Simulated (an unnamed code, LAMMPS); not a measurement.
# Glassy 32SiO2-46B2O3-11MgO-11CaO (mol %) (137 atoms) in motion

How do the atoms of glassy 32SiO2-46B2O3-11MgO-11CaO (mol %) (137 atoms) move, and what local order do they keep?

Program: the unnamed code. Level of theory: Kohn-Sham DFT, PBE, PAW (set soft_2), plane waves. Results are calculated unless marked as measured.

## Step 1: Set-up

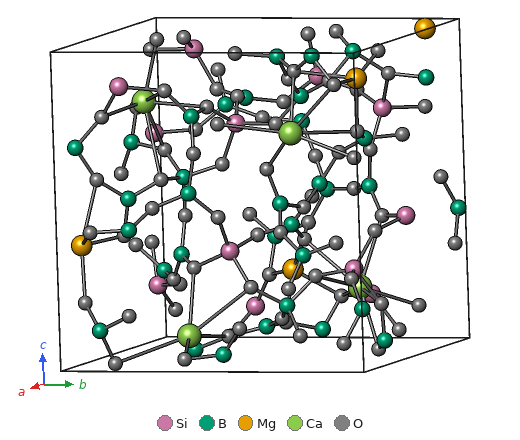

Start, viewed slightly off an axis; silicon pink, boron teal, magnesium orange, calcium green, oxygen grey. Bonds to atoms that aren't drawn are left out. Some periodic images of atoms are drawn too.

The cell holds 137 atoms: 12 Si, 34 B, 4 Mg, 4 Ca and 83 O. Its edges and angles: a = 11.463 Å, b = 11.463 Å, c = 11.463 Å, α = 90.0°, β = 90.0°, γ = 90.0°. 137 atoms (12 Si, 34 B, 4 Mg, 4 Ca, 83 O) placed at random at 2.18 g/cm³, melted at 3000 K for 20 ps at fixed volume with the Buckingham and Coulomb pair potential of Guillot and Sator (Geochim. Cosmochim. Acta 71, 1249 (2007)) with the boron terms of Wang et al. (J. Non-Cryst. Solids 498, 294 (2018)). Quenched from 3000 K to 300 K at 100 K/ps and fixed volume, held 10 ps at zero pressure.

Limits known from the start: The quench rate of 100 K/ps is many orders above laboratory rates, so the cell is likely richer in defects and strain than a real sample. The network of bonds at the start is that of the classical potential that made the cell, and needn't be the one that DFT or experiment would give. The Brillouin zone is sampled at Γ only, in a cell whose shortest periodic width is 11 Å.

## Step 2: The classical run that made the cell

A classical potential makes the cell.

This step: classical MD, Buckingham and Coulomb pair potential of Guillot and Sator (Geochim. Cosmochim. Acta 71, 1249 (2007)) with the boron terms of Wang et al. (J. Non-Cryst. Solids 498, 294 (2018)) (LAMMPS 22 Jul 2025 - Update 4).

Contents of in.lmp:

```
# melt-quench of Si12B34Mg4Ca4O83
units metal
atom_style charge
boundary p p p
region box block 0 12.0359 0 12.0359 0 12.0359
create_box 5 box
mass 1 28.0850   # Si
mass 2 10.8100   # B
mass 3 24.3050   # Mg
mass 4 40.0780   # Ca
mass 5 15.9990   # O
create_atoms 1 random 12 37743 NULL overlap 1.5 maxtry 2000
create_atoms 2 random 34 37750 NULL overlap 1.5 maxtry 2000
create_atoms 3 random 4 37757 NULL overlap 1.5 maxtry 2000
create_atoms 4 random 4 37764 NULL overlap 1.5 maxtry 2000
create_atoms 5 random 83 37771 NULL overlap 1.5 maxtry 2000
pair_style buck/coul/long 9.0
pair_coeff * * 0.0 1.0 0.0
pair_coeff 1 5 50306.10 0.161 46.2978   # Si-O
pair_coeff 2 5 206941.81 0.124 35.0018   # B-O
pair_coeff 3 5 32652.64 0.178 27.281   # Mg-O
pair_coeff 4 5 155667.70 0.178 42.2597   # Ca-O
pair_coeff 5 5 9022.79 0.265 85.0921   # O-O
pair_coeff 2 2 484.40 0.35 0.0   # B-B
pair_coeff 1 2 337.70 0.29 0.0   # Si-B
set type 1 charge 1.89
set type 2 charge 1.4175
set type 3 charge 0.945
set type 4 charge 0.945
set type 5 charge -0.945
kspace_style pppm 1.0e-4
neigh_modify delay 0 every 1 check yes
thermo_style custom step time temp pe press density
thermo_modify norm yes
# [... 17 lines left out ...]
fix md all nvt temp 3000 300 0.1
run 27000 post no
unfix md
thermo 3333
fix md all npt temp 300 300 0.1 iso 0 0 1
run 10000 post no
unfix md
write_dump all custom glass.dump id type xs ys zs modify sort id
```

The run is started by

```
> lmp -in in.lmp -log none -nocite
```

Numbers of over 12 decimals in the logs are rounded to 6 here.

The program printed:

```text
LAMMPS (22 Jul 2025 - Update 4)
Created orthogonal box = (0 0 0) to (12.0359 12.0359 12.0359)
Created 12 atoms
Created 34 atoms
Created 4 atoms
Created 4 atoms
Created 83 atoms
PPPM initialization ...
  G vector (1/distance) = 0.3261271
  grid = 10 10 10
  estimated relative force accuracy = 6.6918602e-05
   Step          Time           Temp          PotEng         Press         Density
         0   0              0              1.4664012      1348540.1      2.1809742
       100   0.1            0             -10.884354     -34494.842      2.1809742
       122   0.122          0             -10.949942     -39896.827      2.1809742
Minimization stats:
  Stopping criterion = energy tolerance
  Energy initial, next-to-last, final =
       1.4664012126203  -10.9490613979971   -10.949941923204
  Force two-norm initial, final = 587.96576 4.6559291
  Iterations, force evaluations = 122 200
   Step          Time           Temp          PotEng         Press         Density
         0   0              3000          -10.949942     -7588.9668      2.1809742
       500   0.5            2771.806      -10.665743     -7476.6634      2.1809742
      1000   1              3136.6427     -10.727775      69773.55       2.1809742
   Step          Time           Temp          PotEng         Press         Density
      1000   1              3136.6427     -10.727775      69773.55       2.1809742
      3333   3.333          2660.6343     -10.732083     -10293.898      2.1809742
      6666   6.666          3244.0196     -10.71385      -15601.727      2.1809742
      9999   9.999          2696.9585     -10.704729      33247.969      2.1809742
     13332   13.332         2767.0426     -10.781452      8948.6017      2.1809742
     16665   16.665         3385.7309     -10.768931     -66.174642      2.1809742
[... 2 lines left out ...]
   Step          Time           Temp          PotEng         Press         Density
[... 12 lines left out ...]
   Step          Time           Temp          PotEng         Press         Density
[... 1 line left out ...]
     49995   49.995         312.38752     -11.202524      11689.659      2.5183771
     53328   53.328         338.85109     -11.203011      10065.951      2.5236119
     56661   56.661         281.43852     -11.201106      11692.555      2.5131582
     58000   58             335.76444     -11.205636     -16067.701      2.5245212
```

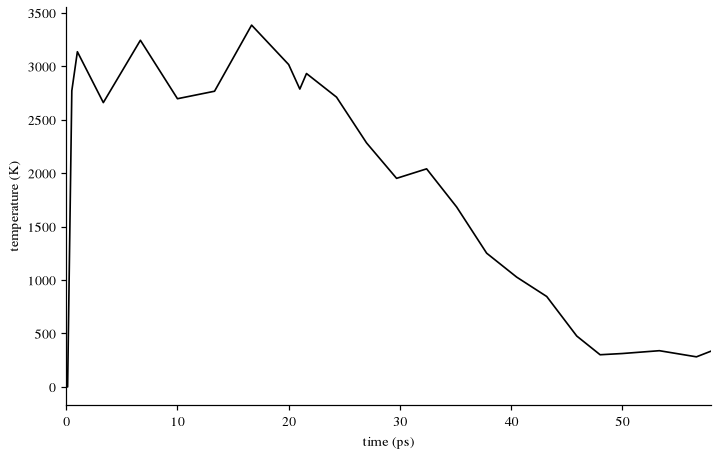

Temperature, plotted against time.

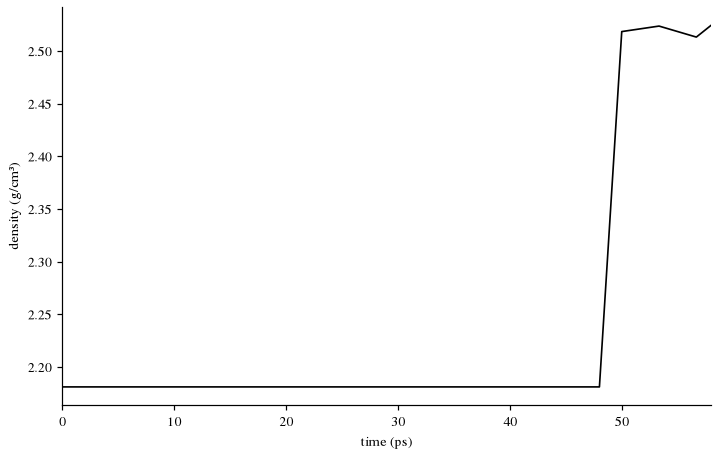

Density against time.

## Step 3: Single point at the start

A single point comes first, to see the forces before anything moves.

Contents of input.yaml:

```yaml
crystal:
  lattice:
    - [11.46311, 0.0, 0.0]
    - [0.0, 11.46311, 0.0]
    - [0.0, 0.0, 11.46311]
  atoms:
    - { symbol: Si, position: [0.11994, 0.56916, 0.83189] }
    - { symbol: Si, position: [0.16223, 0.03496, 0.18018] }
    - { symbol: Si, position: [0.51232, 0.43279, 0.72576] }
    - { symbol: Si, position: [0.0681, 0.00631, 0.64633] }
    - { symbol: Si, position: [0.39546, 0.94231, 0.42613] }
    - { symbol: Si, position: [0.224, 0.81575, 0.7443] }
    - { symbol: Si, position: [0.03308, 0.69315, 0.14097] }
    - { symbol: Si, position: [0.8685, 0.17513, 0.87819] }
    - { symbol: Si, position: [0.65623, 0.44974, 0.34078] }
    - { symbol: Si, position: [0.23735, 0.20515, 0.92836] }
    - { symbol: Si, position: [0.61276, 0.84221, 0.28178] }
    - { symbol: Si, position: [0.047, 0.31368, 0.10249] }
    - { symbol: B, position: [0.56899, 0.72196, 0.54387] }
    - { symbol: B, position: [0.7984, 0.36838, 0.53656] }
    - { symbol: B, position: [0.42912, 0.05701, 0.65656] }
    - { symbol: B, position: [0.27702, 0.3831, 0.78] }
    - { symbol: B, position: [0.48187, 0.26331, 0.0139] }
    - { symbol: B, position: [0.74549, 0.36782, 0.77193] }
    - { symbol: B, position: [0.93401, 0.7887, 0.35865] }
    - { symbol: B, position: [0.70752, 0.13808, 0.50916] }
    - { symbol: B, position: [0.61784, 0.89311, 0.69164] }
    - { symbol: B, position: [0.09697, 0.57927, 0.47522] }
    - { symbol: B, position: [0.29762, 0.98946, 0.84793] }
    - { symbol: B, position: [0.93726, 0.11161, 0.12044] }
    - { symbol: B, position: [0.54258, 0.6599, 0.81548] }
    - { symbol: B, position: [0.74697, 0.65782, 0.96062] }
    - { symbol: B, position: [0.44826, 0.48952, 0.08295] }
    - { symbol: B, position: [0.36241, 0.1276, 0.24862] }
    - { symbol: B, position: [0.04091, 0.99151, 0.41198] }
    - { symbol: B, position: [0.24284, 0.77108, 0.50156] }
    - { symbol: B, position: [0.52193, 0.25727, 0.55745] }
    - { symbol: B, position: [0.5377, 0.90932, 0.04997] }
    [... 99 atom lines left out ...]
    - { symbol: O, position: [0.67488, 0.7047, 0.48166] }
    - { symbol: O, position: [0.07918, 0.14637, 0.65864] }
    - { symbol: O, position: [0.14572, 0.7067, 0.79238] }
    - { symbol: O, position: [0.0471, 0.04953, 0.09083] }
    - { symbol: O, position: [0.22942, 0.2742, 0.80167] }
    - { symbol: O, position: [0.14823, 0.26348, 0.01959] }
kpoints:
  mp_grid: { grid: [1, 1, 1] }
hamiltonian:
  xc: pbe
scf:
  occupations: { method: fixed }
output:
  forces: true
  stress: true
```

The run is started by

```
> dft run input.yaml --threads 4 --pin off --max-ram 8192MiB --backend cpu --events-out ev --progress --plain --runs-dir out
```

The program printed:

```text
Engine: dft, x86_64-unknown-linux-gnu
Pseudopotentials: kind: paw
Pseudopotential: Si, paw, valence charge 4, recommended cutoff 420 eV (normal), Si.paw
Pseudopotential: B, paw, valence charge 3, recommended cutoff 420 eV (normal), B.paw
Pseudopotential: Mg, paw, valence charge 10, recommended cutoff 420 eV (normal), Mg.paw
Pseudopotential: Ca, paw, valence charge 10, recommended cutoff 420 eV (normal), Ca.paw
Pseudopotential: O, paw, valence charge 6, recommended cutoff 420 eV (normal), O.paw
[... 5 lines on functional and potentials left out ...]
Crystal: 137 atoms, lattice volume = 1506.286 Å³
Basis set: ecut = 420 eV, 29423 PW (Γ), exchange–correlation on 160×160×160 points (8 copies of the dense FFT grid, shifted against one another)
Bands: 501, of which v1, the nominal top of the filled ones, is band 364 counted from 1 (363 counted from 0)
Symmetry: 1 space group operations
Space group: P1 (ITA 1), of the structure as read, at distance tolerance 1.1e-4 Å
k-points: 1
[... 11 lines on functional and potentials left out ...]
Initial density: superposition of atomic densities (neutral atoms: chi_scale 0, normalization atom), corrected by the library's trained network
Initial wavefunctions: pseudopotential atomic-orbital guess
Functional: x = pbe(κ = 0.804, μ = 0.219515), c = pbe(β = 0.066725)
SCF iter   1: F=—  HF=-75110.447214 eV  |F-HF|=—  |Δ(HF+E_count)|=         —  Δρ=4.52e-3  dr2=6.66e-1  ethr=1.77e-3  ⟨swp⟩=6.0  Hψ=1604  notcnv=0  defer=134
preconditioner: auto → Resta (q_TF=auto, 2.417 Å⁻¹)  ε∞=3.2  [insulator: Δε(μ)=3.329 eV  Ē_g=16.962 eV  n_scr=364 (ndim 8)  ℏωp=25.1 eV  f_vac=0.119  ε∞_Penn≈3.2]
SCF iter   2: F=—  HF=-75110.323893 eV  |F-HF|=—  |Δ(HF+E_count)|=   1.23e-1  Δρ=2.32e-3  dr2=1.55e-1  ethr=9.15e-5  ⟨swp⟩=3.0  Hψ=764  notcnv=0  defer=135
SCF iter   3: F=—  HF=-75110.288095 eV  |F-HF|=—  |Δ(HF+E_count)|=   3.58e-2  Δρ=1.10e-3  dr2=3.82e-2  ethr=2.14e-5  ⟨swp⟩=3.0  Hψ=624  notcnv=0  defer=112
automatic band count: iteration 3 solves 478 bands in place of 501: the levels show a gap, and the empty bands left out lie too high to hold charge; the band table lists the bands solved (type scf.n_extra_bands for more)
SCF iter   4: F=—  HF=-75110.277418 eV  |F-HF|=—  |Δ(HF+E_count)|=   1.07e-2  Δρ=4.83e-4  dr2=3.80e-3  ethr=5.25e-6  ⟨swp⟩=3.0  Hψ=631  notcnv=0  defer=112
SCF iter   5: F=—  HF=-75110.277044 eV  |F-HF|=—  |Δ(HF+E_count)|=   3.75e-4  Δρ=2.69e-4  dr2=9.70e-4  ethr=5.22e-7  ⟨swp⟩=3.0  Hψ=837  notcnv=0  defer=112
SCF iter   6: F=—  HF=-75110.276966 eV  |F-HF|=—  |Δ(HF+E_count)|=   7.78e-5  Δρ=7.54e-5  dr2=8.19e-5  ethr=1.33e-7  ⟨swp⟩=3.0  Hψ=627  notcnv=0  defer=112
SCF iter   7: F=—  HF=-75110.276070 eV  |F-HF|=—  |Δ(HF+E_count)|=   8.96e-4  Δρ=2.96e-5  dr2=1.32e-5  ethr=1.12e-8  ⟨swp⟩=3.0  Hψ=726  notcnv=0  defer=112
SCF iter   8: F=—  HF=-75110.276080 eV  |F-HF|=—  |Δ(HF+E_count)|=   9.16e-6  Δρ=1.73e-5  dr2=3.92e-6  ethr=1.82e-9  ⟨swp⟩=2.0  Hψ=712  notcnv=0  defer=112
SCF iter   9: F=—  HF=-75110.276080 eV  |F-HF|=—  |Δ(HF+E_count)|=   9.52e-8  Δρ=4.29e-6  dr2=3.04e-7  ethr=5.38e-10  ⟨swp⟩=2.0  Hψ=712  notcnv=0  defer=112
SCF iter  10: F=—  HF=-75110.276080 eV  |F-HF|=—  |Δ(HF+E_count)|=   2.68e-7  Δρ=3.13e-6  dr2=1.19e-7  ethr=1.37e-11  ⟨swp⟩=4.0  Hψ=1553  notcnv=0
SCF iter  11: F=-75110.276080 eV  HF=-75110.276080 eV  |F-HF|=4.05e-9  |Δ(HF+E_count)|=   3.61e-9  Δρ=7.34e-7  dr2=8.07e-9  ethr=1.37e-11  ⟨swp⟩=4.0  Hψ=1443  notcnv=0
SCF 1 converged in 11 iterations: F = -75110.276080 eV  dr2 = 8.07e-9
  greatest PAW one-centre occupation: 1.000 electrons in one spin orbital (limit 2), on the Mg atom at site 49 (counted from 0), in its partial waves of l = 0
SCF converged after 11 iterations
Free energy (F): -75110.276080 eV
Harris-Foulkes:  -75110.276080 eV  (|F-HF|=4.05e-9)
Internal energy: -75110.276080 eV  (E = F + TS)
E sigma→0 (E₀):  -75110.276080 eV
Fermi energy:    5.376270 eV
--- Per-component energies (eV) ---
  E_band       = -4689.835872
  E_kinetic    = 18282.118683
  E_local      = -54086.727763  (includes V_loc(G=0)·N_el)
  E_nonlocal   = 5297.191095
  E_hartree    = 19917.241245
  E_xc         = -8524.421890
  E_vxc        = -10482.280758  (∫ρ·V_xc dr)
  E_paw        = -26618.289425  (= ΣΔE_a)
  E_vpaw       = -3534.835081  (= ΣTr[D̂ρ^β])
  E_aug_tail   = 0.212013  (compensation charges beyond the density's cutoff)
  E_ewald      = -29377.600038
  E_smearing   = -0.000000  (= −TS)
  E_closure    = 0.000000  (closes the sum)
  Σ components = -75110.276080   (vs F -75110.276080, Δ=0.00e0)
--- Forces (eV/Å), atoms counted from 1 ---
  atom   1  Si     2.31892126    -0.13135491    -0.26465697
  atom   2  Si    -0.94038383    -3.60549297     1.81835779
  atom   3  Si    -0.01648108     1.78595800    -2.66584544
  atom   4  Si    -2.49411137     0.42495017    -2.08165372
  atom   5  Si     0.97564892     1.30535889     1.63605174
  atom   6  Si    -0.42314796    -1.84104149    -0.88880539
  atom   7  Si    -1.54626156    -1.59187177     1.05137436
  atom   8  Si     1.93117135     0.72367239    -2.67792970
  atom   9  Si    -1.38792728     1.44635085     0.24494257
  atom  10  Si     2.91148321     0.27180626     1.03037214
  atom  11  Si    -1.91424561    -0.55818823    -1.28482825
  atom  12  Si     0.16851430     0.65688921    -1.22584930
  atom  13  B      1.04238833    -2.00147765    -1.66299730
  atom  14  B     -2.28505300     0.15345042     0.17418905
[...]
atom 136  O     -0.82575793    -0.18453584     0.16964829
  atom 137  O     -0.28897764     0.41582102    -0.18994410
  max |Σ_I F_I| component: 2.72e-5 eV/Å
--- Stress (GPa, compression-positive) ---
       -3.031650      -0.404989       0.875946
       -0.404995      -3.088145       0.249062
        0.875953       0.249062      -2.540762
  P = ⅓ Tr σ = -2.8869 GPa (-28.869 kbar)
```

It took 16 s on 4 threads of Intel Xeon Platinum 8559C (Emerald Rapids), shared host; peak memory 2.2 GiB.

Read from the output:

| Item | Value |
| --- | --- |
| free energy | -75110.2761 eV |
| free energy per atom | -548.2502 eV/atom |
| SCF cycles | 11 |
| pressure | -2.887 GPa |
| r.m.s. force component | 1.226 eV/Å |
| longest force | 5.384 eV/Å |
| Fermi energy | 5.376 eV |

The r.m.s. force component of 1.2 eV/Å and the pressure of -2.9 GPa set the starting point.

Length of the force by element:

```tsv
element	coordination	atoms	mean length of the force (eV/Å)	spread	least	most
B	all	34	2.68	1.19	0.333	5.38
Ca	all	4	1.02	0.344	0.669	1.51
Mg	all	4	1.43	0.577	0.646	2.17
O	all	83	1.44	0.750	0.457	4.19
Si	all	12	2.67	0.723	1.40	4.15
```

[end of part 1 of 3]

[Logs are printed without paths, hosts, clocks, repeated set-up lines and the standing remarks that a program may print on its own settings, such as how far it seeks lower states.]

[Hosts, paths, dates, database ids (printed as entryN), source tags and the programs' standing remarks are cut or masked in the printed files.]
